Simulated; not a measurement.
# Molecular dynamics of CH$_{2}$AlFSe (part 1 of 2)

System: CH$_{2}$AlFSe.
Method: RKS revPBE-d3bjatm/def2-SVP.

The geometry comes from this level: PBE0-D4/def2-TZVP.

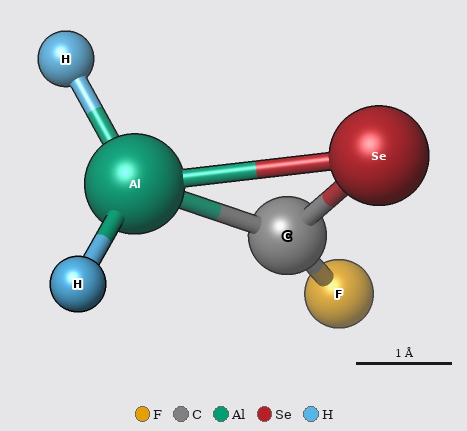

*The structure as given in the input (ball-and-stick view, seen at a tilt). Sticks mark near contacts.*

## Key numbers

- outcome: finished
- mean temperature over the second half: 654 K
- trajectory: 50 steps, 25 fs
- ensemble: nvt_nose_hoover
- temperature in the input: 1500 K
- time step: 0.5 fs
- potential energy (last step): −75710.9105 eV
- mean-field energy (last step): −75710.6160 eV
- dispersion energy (last step): −0.2945 eV
- SCF solution under orbital rotations (last step): stable
- largest force (length of the vector) (last step): 1.732 eV/Å
- dipole moment (last step): 1.43 D
- hardware: 2 threads of Arm Neoverse V2, 23 GiB of memory available, shared host
- wall time: 60 s (CPU time 1.9 min)
- peak memory: 0.36 GiB

## Notes

So short a trajectory is not equilibrated. The mean temperature stays far from the 1500 K of the thermostat over the second half: the run isn't equilibrated.

## Input
```yaml
crystal:
  periodic: [false, false, false]
  atoms:
    - {symbol: F, position_ang: [0.189361, -2.313209, 0.101720]}
    - {symbol: C, position_ang: [-0.117437, -1.056066, -0.053604]}
    - {symbol: Al, position_ang: [0.350038, 0.844700, 0.140389]}
    - {symbol: Se, position_ang: [-1.665154, -0.524914, -0.770936]}
    - {symbol: H, position_ang: [1.229692, 1.479203, -1.008451]}
    - {symbol: H, position_ang: [0.055599, 1.506285, 1.544684]}
basis:
  gaussian: {orbitals: def2-SVP}
hamiltonian: {xc: {name: revPBE}, dispersion: d3bjatm}
md: {timestep: 0.5 fs, n_steps: 50, ensemble: nvt_nose_hoover, temperature: 1500, initial_velocities: maxwell_boltzmann, seed: 916}
```

Launched with:
```bash
dft run in.yaml --threads 2 --pin off --events-out ev --progress --plain --max-ram 4352MiB
```

## What the program printed
```
Functional definition: revPBE
  name "revPBE"
  cite "Zhang & Yang, Phys. Rev. Lett. 80, 890 (1998) doi:10.1103/PhysRevLett.80.890"
  cite "Perdew, Burke & Ernzerhof, Phys. Rev. Lett. 77, 3865 (1996) doi:10.1103/PhysRevLett.77.3865"
  parameter kappa = 1.245
  parameter beta = 0.06672455060314922
  exchange = pbe_x(kappa = kappa, mu = beta*pi^2/3)
  correlation = pbe_c(beta = beta)
961 factors; their error is unknown
mean field evaluation 1: about -75706.8503 eV, gradient 4.0e1 eV
mean field evaluation 2: about -75692.1064 eV, gradient 7.7e1 eV
mean field evaluation 4: about -75710.9761 eV, gradient 5.4e0 eV
mean field evaluation 8: about -75711.0459 eV, gradient 1.0e-1 eV
mean field evaluation 16: about -75710.9161 eV, gradient 7.1e-5 eV
mean field -75710.91610471 eV, -2782.3248481461 hartree, gradient 9.1e-6 eV, S^2 0.000000; 0 other end points of the search recorded, 0 dependent functions left out
the calculation of the forces begins
reference -75710.91614655 eV, -2782.3248496836 hartree; 32, 32 occupied and 56, 56 virtual orbitals, 961 factors
md step     0: t =     0.00 fs  T =  1500.0 K  F+E_penalty+E_count = -75711.21132007 eV  E_kin = 0.775560 eV  conserved = -75710.43576008 eV  (27 SCF iters)
these checks for a lower state are left out or cut short: starts, cluster_reference, orbital_swaps, neighbouring_geometries, increment
961 factors; their error is unknown
mean field -75710.89390461 eV, -2782.3240323074 hartree, gradient 1.5e-5 eV, S^2 0.000000; 0 other end points of the search recorded, 0 dependent functions left out
the calculation of the forces begins
reference -75710.89394627 eV, -2782.3240338384 hartree; 32, 32 occupied and 56, 56 virtual orbitals, 961 factors
md step     1: t =     0.50 fs  T =  1460.2 K  F+E_penalty+E_count = -75711.19068017 eV  E_kin = 0.754956 eV  conserved = -75710.43572389 eV  (30 SCF iters, 3 dispersion substeps)
[... from here on the SCF iterations and repeated set-up lines of each step are left out, up to the last step ...]
md step     2: t =     1.00 fs  T =  1379.8 K  F+E_penalty+E_count = -75711.14886602 eV  E_kin = 0.713405 eV  conserved = -75710.43546234 eV  (30 SCF iters, 3 dispersion substeps)
md step     3: t =     1.50 fs  T =  1268.0 K  F+E_penalty+E_count = -75711.09057165 eV  E_kin = 0.655600 eV  conserved = -75710.43497648 eV  (30 SCF iters, 3 dispersion substeps)
md step     4: t =     2.00 fs  T =  1140.2 K  F+E_penalty+E_count = -75711.02385724 eV  E_kin = 0.589538 eV  conserved = -75710.43433294 eV  (30 SCF iters, 3 dispersion substeps)
md step     5: t =     2.50 fs  T =  1016.3 K  F+E_penalty+E_count = -75710.95907887 eV  E_kin = 0.525445 eV  conserved = -75710.43366155 eV  (30 SCF iters, 3 dispersion substeps)
md step     6: t =     3.00 fs  T =   916.3 K  F+E_penalty+E_count = -75710.90685145 eV  E_kin = 0.473769 eV  conserved = -75710.43313116 eV  (30 SCF iters, 3 dispersion substeps)
md step     7: t =     3.50 fs  T =   856.2 K  F+E_penalty+E_count = -75710.87548114 eV  E_kin = 0.442668 eV  conserved = -75710.43288983 eV  (30 SCF iters, 3 dispersion substeps)
md step     8: t =     4.00 fs  T =   843.0 K  F+E_penalty+E_count = -75710.86873769 eV  E_kin = 0.435846 eV  conserved = -75710.43300372 eV  (30 SCF iters, 3 dispersion substeps)
md step     9: t =     4.50 fs  T =   873.4 K  F+E_penalty+E_count = -75710.88486142 eV  E_kin = 0.451593 eV  conserved = -75710.43342736 eV  (30 SCF iters, 3 dispersion substeps)
md step    10: t =     5.00 fs  T =   935.0 K  F+E_penalty+E_count = -75710.91723526 eV  E_kin = 0.483427 eV  conserved = -75710.43402491 eV  (30 SCF iters, 3 dispersion substeps)
md step    11: t =     5.50 fs  T =  1009.7 K  F+E_penalty+E_count = -75710.95641763 eV  E_kin = 0.522078 eV  conserved = -75710.43462926 eV  (30 SCF iters, 3 dispersion substeps)
md step    12: t =     6.00 fs  T =  1079.1 K  F+E_penalty+E_count = -75710.99268073 eV  E_kin = 0.557955 eV  conserved = -75710.43510095 eV  (30 SCF iters, 3 dispersion substeps)
md step    13: t =     6.50 fs  T =  1128.1 K  F+E_penalty+E_count = -75711.01815404 eV  E_kin = 0.583261 eV  conserved = -75710.43536787 eV  (30 SCF iters, 3 dispersion substeps)
md step    14: t =     7.00 fs  T =  1147.3 K  F+E_penalty+E_count = -75711.02801713 eV  E_kin = 0.593180 eV  conserved = -75710.43542213 eV  (30 SCF iters, 3 dispersion substeps)
md step    15: t =     7.50 fs  T =  1133.6 K  F+E_penalty+E_count = -75711.02070959 eV  E_kin = 0.586109 eV  conserved = -75710.43530285 eV  (30 SCF iters, 3 dispersion substeps)
md step    16: t =     8.00 fs  T =  1089.2 K  F+E_penalty+E_count = -75710.99742329 eV  E_kin = 0.563179 eV  conserved = -75710.43506762 eV  (30 SCF iters, 3 dispersion substeps)
md step    17: t =     8.50 fs  T =  1020.1 K  F+E_penalty+E_count = -75710.96125932 eV  E_kin = 0.527430 eV  conserved = -75710.43477544 eV  (30 SCF iters, 3 dispersion substeps)
md step    18: t =     9.00 fs  T =   934.0 K  F+E_penalty+E_count = -75710.91634472 eV  E_kin = 0.482939 eV  conserved = -75710.43447292 eV  (28 SCF iters, 3 dispersion substeps)
md step    19: t =     9.50 fs  T =   839.6 K  F+E_penalty+E_count = -75710.86710194 eV  E_kin = 0.434096 eV  conserved = -75710.43419218 eV  (30 SCF iters, 3 dispersion substeps)
md step    20: t =    10.00 fs  T =   744.8 K  F+E_penalty+E_count = -75710.81772888 eV  E_kin = 0.385079 eV  conserved = -75710.43395170 eV  (30 SCF iters, 3 dispersion substeps)
md step    21: t =    10.50 fs  T =   656.7 K  F+E_penalty+E_count = -75710.77188035 eV  E_kin = 0.339534 eV  conserved = -75710.43376003 eV  (30 SCF iters, 3 dispersion substeps)
md step    22: t =    11.00 fs  T =   581.0 K  F+E_penalty+E_count = -75710.73250562 eV  E_kin = 0.300408 eV  conserved = -75710.43361803 eV  (30 SCF iters, 3 dispersion substeps)
md step    23: t =    11.50 fs  T =   522.0 K  F+E_penalty+E_count = -75710.70179964 eV  E_kin = 0.269900 eV  conserved = -75710.43352475 eV  (30 SCF iters, 3 dispersion substeps)
md step    24: t =    12.00 fs  T =   482.5 K  F+E_penalty+E_count = -75710.68121460 eV  E_kin = 0.249467 eV  conserved = -75710.43347613 eV  (30 SCF iters, 3 dispersion substeps)
md step    25: t =    12.50 fs  T =   463.9 K  F+E_penalty+E_count = -75710.67150838 eV  E_kin = 0.239874 eV  conserved = -75710.43346861 eV  (30 SCF iters, 3 dispersion substeps)
md step    26: t =    13.00 fs  T =   466.6 K  F+E_penalty+E_count = -75710.67279555 eV  E_kin = 0.241243 eV  conserved = -75710.43350013 eV  (30 SCF iters, 3 dispersion substeps)
md step    27: t =    13.50 fs  T =   489.5 K  F+E_penalty+E_count = -75710.68458494 eV  E_kin = 0.253087 eV  conserved = -75710.43356957 eV  (31 SCF iters, 3 dispersion substeps)
md step    28: t =    14.00 fs  T =   530.6 K  F+E_penalty+E_count = -75710.70579770 eV  E_kin = 0.274334 eV  conserved = -75710.43367670 eV  (31 SCF iters, 3 dispersion substeps)
md step    29: t =    14.50 fs  T =   586.7 K  F+E_penalty+E_count = -75710.73476733 eV  E_kin = 0.303322 eV  conserved = -75710.43382277 eV  (31 SCF iters, 3 dispersion substeps)
md step    30: t =    15.00 fs  T =   653.3 K  F+E_penalty+E_count = -75710.76922839 eV  E_kin = 0.337790 eV  conserved = -75710.43400814 eV  (31 SCF iters, 3 dispersion substeps)
md step    31: t =    15.50 fs  T =   725.1 K  F+E_penalty+E_count = -75710.80631732 eV  E_kin = 0.374881 eV  conserved = -75710.43423104 eV  (31 SCF iters, 3 dispersion substeps)
md step    32: t =    16.00 fs  T =   795.3 K  F+E_penalty+E_count = -75710.84261365 eV  E_kin = 0.411178 eV  conserved = -75710.43448725 eV  (30 SCF iters, 3 dispersion substeps)
md step    33: t =    16.50 fs  T =   856.5 K  F+E_penalty+E_count = -75710.87424985 eV  E_kin = 0.442829 eV  conserved = -75710.43476334 eV  (30 SCF iters, 3 dispersion substeps)
md step    34: t =    17.00 fs  T =   900.8 K  F+E_penalty+E_count = -75710.89714432 eV  E_kin = 0.465770 eV  conserved = -75710.43503558 eV  (30 SCF iters, 3 dispersion substeps)
md step    35: t =    17.50 fs  T =   920.9 K  F+E_penalty+E_count = -75710.90739406 eV  E_kin = 0.476127 eV  conserved = -75710.43526769 eV  (30 SCF iters, 3 dispersion substeps)
md step    36: t =    18.00 fs  T =   910.6 K  F+E_penalty+E_count = -75710.90185677 eV  E_kin = 0.470799 eV  conserved = -75710.43540990 eV  (30 SCF iters, 3 dispersion substeps)
md step    37: t =    18.50 fs  T =   866.9 K  F+E_penalty+E_count = -75710.87890965 eV  E_kin = 0.448206 eV  conserved = -75710.43540665 eV  (28 SCF iters, 3 dispersion substeps)
md step    38: t =    19.00 fs  T =   791.2 K  F+E_penalty+E_count = -75710.83927092 eV  E_kin = 0.409098 eV  conserved = -75710.43521131 eV  (31 SCF iters, 3 dispersion substeps)
md step    39: t =    19.50 fs  T =   690.8 K  F+E_penalty+E_count = -75710.78665198 eV  E_kin = 0.357193 eV  conserved = -75710.43480777 eV  (31 SCF iters, 3 dispersion substeps)
md step    40: t =    20.00 fs  T =   578.9 K  F+E_penalty+E_count = -75710.72791161 eV  E_kin = 0.299299 eV  conserved = -75710.43423547 eV  (31 SCF iters, 3 dispersion substeps)
md step    41: t =    20.50 fs  T =   473.1 K  F+E_penalty+E_count = -75710.67237465 eV  E_kin = 0.244634 eV  conserved = -75710.43359953 eV  (31 SCF iters, 3 dispersion substeps)
md step    42: t =    21.00 fs  T =   393.0 K  F+E_penalty+E_count = -75710.63017596 eV  E_kin = 0.203183 eV  conserved = -75710.43305401 eV  (31 SCF iters, 3 dispersion substeps)
md step    43: t =    21.50 fs  T =   354.7 K  F+E_penalty+E_count = -75710.60989344 eV  E_kin = 0.183381 eV  conserved = -75710.43275507 eV  (31 SCF iters, 3 dispersion substeps)
md step    44: t =    22.00 fs  T =   367.1 K  F+E_penalty+E_count = -75710.61618586 eV  E_kin = 0.189810 eV  conserved = -75710.43280104 eV  (32 SCF iters, 3 dispersion substeps)
md step    45: t =    22.50 fs  T =   429.0 K  F+E_penalty+E_count = -75710.64834079 eV  E_kin = 0.221792 eV  conserved = -75710.43318430 eV  (31 SCF iters, 3 dispersion substeps)
md step    46: t =    23.00 fs  T =   528.9 K  F+E_penalty+E_count = -75710.70037793 eV  E_kin = 0.273478 eV  conserved = -75710.43379638 eV  (31 SCF iters, 3 dispersion substeps)
md step    47: t =    23.50 fs  T =   648.7 K  F+E_penalty+E_count = -75710.76266708 eV  E_kin = 0.335421 eV  conserved = -75710.43447424 eV  (30 SCF iters, 3 dispersion substeps)
md step    48: t =    24.00 fs  T =   767.8 K  F+E_penalty+E_count = -75710.82438913 eV  E_kin = 0.396965 eV  conserved = -75710.43506283 eV  (30 SCF iters, 3 dispersion substeps)
md step    49: t =    24.50 fs  T =   867.6 K  F+E_penalty+E_count = -75710.87591918 eV  E_kin = 0.448581 eV  conserved = -75710.43546025 eV  (30 SCF iters, 3 dispersion substeps)
these checks for a lower state are left out or cut short: starts, cluster_reference, orbital_swaps, neighbouring_geometries, increment
961 factors; their error is unknown
mean field -75710.61596125 eV, -2782.3138180771 hartree, gradient 1.4e-5 eV, S^2 0.000000; 0 other end points of the search recorded, 0 dependent functions left out
the calculation of the forces begins
reference -75710.61600242 eV, -2782.3138195901 hartree; 32, 32 occupied and 56, 56 virtual orbitals, 961 factors
961 factors; their error is unknown
mean field evaluation 416: about -75710.7461 eV, gradient 1.7e-1 eV
mean field -75710.61596125 eV, -2782.3138180771 hartree, gradient 1.4e-5 eV, S^2 0.000000; 1 other end points of the search recorded, 0 dependent functions left out
the calculation of the forces begins
reference -75710.61600242 eV, -2782.3138195901 hartree; 32, 32 occupied and 56, 56 virtual orbitals, 961 factors
md step    50: t =    25.00 fs  T =   935.1 K  F+E_penalty+E_count = -75710.91044142 eV  E_kin = 0.483475 eV  conserved = -75710.43563221 eV  (28 SCF iters, 3 dispersion substeps)
```

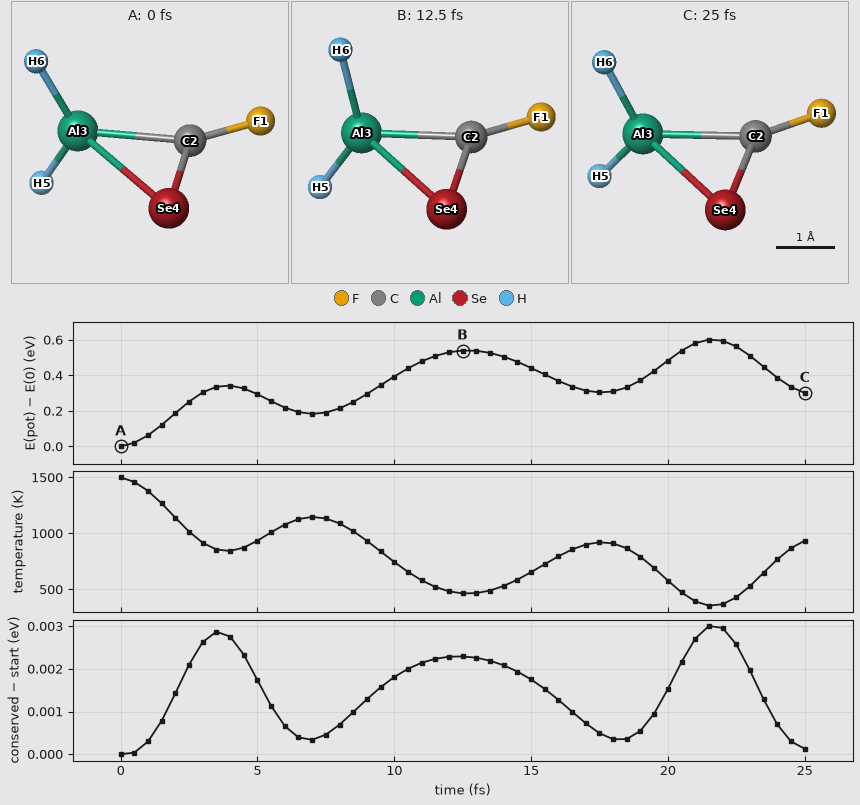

*Frames of the molecular dynamics (ball-and-stick, seen at a tilt) above the curves, on which the letters mark them.*

The trajectory kept here has 51 frames over 25 fs. The temperature starts at 1500 K, ranges from 355 to 1500 K and averages 654 K over the second half. The potential energy ends 0.301 eV above its first value. The conserved quantity stays within 0.003 eV. After an unweighted best fit of the last frame on the first, the root-mean-square displacement is 0.12 Å.

```
Total energy: -75710.91048259 eV, -2782.3246415369 hartree
Atom 0 at     0.386800    -2.359807     0.181022 Å, force    -0.863491    -0.584072    -0.273034 eV/Å
Atom 1 at    -0.099378    -1.164983     0.009664 Å, force    -0.270499     1.435353    -0.583274 eV/Å
Atom 2 at     0.298132     0.754359     0.099981 Å, force     0.206827     0.385375     0.573796 eV/Å
Atom 3 at    -1.697716    -0.464577    -0.787183 Å, force     0.789300    -1.485185     0.414690 eV/Å
Atom 4 at     1.261677     1.493337    -0.886114 Å, force     0.255887     0.072281    -0.471972 eV/Å
Atom 5 at     0.027646     1.359346     1.528271 Å, force    -0.118024     0.176248     0.339793 eV/Å
Dipole moment:    -0.117356    -0.250373    -0.110718 e Å
```

## Trajectory as extended XYZ (Å, eV, eV/Å), 51 frames, from step=0 to step=50
```
6
Properties=species:S:1:pos:R:3:forces:R:3 step=0 time_fs=0.0 energy=-75711.21132 temperature=1500.0
F     0.1894   -2.3132    0.1017    0.2712  -0.8534   0.1340
C    -0.1174   -1.0561   -0.0536    0.4240   0.2817   0.1917
Al    0.3500    0.8447    0.1404    0.1233   0.1346   0.0567
Se   -1.6652   -0.5249   -0.7709   -0.8916   0.2284  -0.4127
H     1.2297    1.4792   -1.0085    0.1209   0.1022  -0.1684
H     0.0556    1.5063    1.5447   -0.0478   0.1065   0.1987
6
Properties=species:S:1:pos:R:3:forces:R:3 step=1 time_fs=0.5 energy=-75711.19068 temperature=1460.2
F     0.1949   -2.3152    0.1036    0.1796  -0.6119   0.0988
C    -0.1194   -1.0536   -0.0510    0.4919  -0.0155   0.1896
Al    0.3489    0.8424    0.1384   -0.0238  -0.1165   0.1008
Se   -1.6655   -0.5234   -0.7712   -0.8980   0.1905  -0.4126
H     1.2152    1.4622   -0.9887    0.3550   0.2817  -0.4715
H     0.0510    1.4721    1.5303   -0.1048   0.2716   0.4949
6
Properties=species:S:1:pos:R:3:forces:R:3 step=2 time_fs=1.0 energy=-75711.14887 temperature=1379.8
F     0.2004   -2.3172    0.1054    0.0886  -0.3771   0.0654
C    -0.1213   -1.0510   -0.0483    0.5558  -0.3081   0.1834
Al    0.3477    0.8401    0.1364   -0.1824  -0.3687   0.1549
Se   -1.6659   -0.5218   -0.7714   -0.9011   0.1527  -0.4111
H     1.2015    1.4460   -0.9700    0.6044   0.4701  -0.7910
H     0.0461    1.4386    1.5171   -0.1651   0.4312   0.7984
6
Properties=species:S:1:pos:R:3:forces:R:3 step=3 time_fs=1.5 energy=-75711.09057 temperature=1268.0
F     0.2060   -2.3193    0.1073   -0.0009  -0.1522   0.0341
C    -0.1231   -1.0486   -0.0455    0.6146  -0.5920   0.1728
Al    0.3465    0.8377    0.1344   -0.3436  -0.6049   0.2190
Se   -1.6664   -0.5203   -0.7717   -0.9007   0.1148  -0.4079
H     1.1892    1.4308   -0.9532    0.8554   0.6574  -1.1092
H     0.0408    1.4061    1.5059   -0.2248   0.5770   1.0913
6
Properties=species:S:1:pos:R:3:forces:R:3 step=4 time_fs=2.0 energy=-75711.02386 temperature=1140.2
F     0.2115   -2.3214    0.1092   -0.0878   0.0604   0.0051
C    -0.1248   -1.0463   -0.0428    0.6675  -0.8635   0.1577
Al    0.3453    0.8353    0.1324   -0.4945  -0.8053   0.2903
Se   -1.6668   -0.5188   -0.7719   -0.8963   0.0769  -0.4029
H     1.1791    1.4172   -0.9391    1.0898   0.8308  -1.4021
H     0.0350    1.3750    1.4972   -0.2788   0.7007   1.3518
6
Properties=species:S:1:pos:R:3:forces:R:3 step=5 time_fs=2.5 energy=-75710.95908 temperature=1016.3
F     0.2171   -2.3235    0.1111   -0.1714   0.2589  -0.0213
C    -0.1263   -1.0441   -0.0400    0.7140  -1.1195   0.1381
Al    0.3440    0.8328    0.1305   -0.6200  -0.9496   0.3641
Se   -1.6673   -0.5172   -0.7722   -0.8876   0.0391  -0.3958
H     1.1715    1.4056   -0.9283    1.2865   0.9757  -1.6427
H     0.0285    1.3456    1.4918   -0.3214   0.7954   1.5576
6
Properties=species:S:1:pos:R:3:forces:R:3 step=6 time_fs=3.0 energy=-75710.90685 temperature=916.3
F     0.2226   -2.3256    0.1129   -0.2514   0.4420  -0.0452
C    -0.1277   -1.0422   -0.0372    0.7534  -1.3575   0.1143
Al    0.3427    0.8303    0.1286   -0.7049  -1.0205   0.4338
Se   -1.6678   -0.5157   -0.7725   -0.8744   0.0012  -0.3866
H     1.1670    1.3963   -0.9215    1.4244   1.0782  -1.8049
H     0.0213    1.3181    1.4901   -0.3472   0.8565   1.6886
6
Properties=species:S:1:pos:R:3:forces:R:3 step=7 time_fs=3.5 energy=-75710.87548 temperature=856.2
F     0.2281   -2.3276    0.1148   -0.3271   0.6089  -0.0665
C    -0.1289   -1.0405   -0.0343    0.7858  -1.5752   0.0865
Al    0.3413    0.8276    0.1267   -0.7373  -1.0077   0.4929
Se   -1.6684   -0.5141   -0.7728   -0.8565  -0.0366  -0.3752
H     1.1659    1.3896   -0.9190    1.4871   1.1276  -1.8687
H     0.0132    1.2926    1.4924   -0.3520   0.8830   1.7310
6
Properties=species:S:1:pos:R:3:forces:R:3 step=8 time_fs=4.0 energy=-75710.86874 temperature=843.0
F     0.2335   -2.3295    0.1167   -0.3983   0.7590  -0.0852
C    -0.1300   -1.0392   -0.0314    0.8109  -1.7709   0.0553
Al    0.3399    0.8248    0.1249   -0.7114  -0.9104   0.5369
Se   -1.6690   -0.5126   -0.7731   -0.8338  -0.0746  -0.3615
H     1.1683    1.3856   -0.9209    1.4664   1.1195  -1.8255
H     0.0042    1.2692    1.4989   -0.3338   0.8773   1.6802
6
Properties=species:S:1:pos:R:3:forces:R:3 step=9 time_fs=4.5 energy=-75710.88486 temperature=873.4
F     0.2389   -2.3313    0.1185   -0.4649   0.8922  -0.1016
C    -0.1309   -1.0382   -0.0286    0.8290  -1.9431   0.0211
Al    0.3384    0.8220    0.1231   -0.6295  -0.7375   0.5647
Se   -1.6696   -0.5110   -0.7735   -0.8063  -0.1126  -0.3457
H     1.1743    1.3843   -0.9272    1.3647   1.0560  -1.6801
H    -0.0055    1.2479    1.5094   -0.2930   0.8450   1.5416
6
Properties=species:S:1:pos:R:3:forces:R:3 step=10 time_fs=5.0 energy=-75710.91724 temperature=935.0
F     0.2442   -2.3331    0.1203   -0.5267   1.0082  -0.1158
C    -0.1316   -1.0376   -0.0257    0.8402  -2.0907  -0.0155
Al    0.3368    0.8191    0.1214   -0.5008  -0.5063   0.5788
Se   -1.6702   -0.5095   -0.7738   -0.7740  -0.1508  -0.3276
H     1.1836    1.3856   -0.9376    1.1941   0.9460  -1.4495
H    -0.0159    1.2287    1.5236   -0.2327   0.7935   1.3295
```
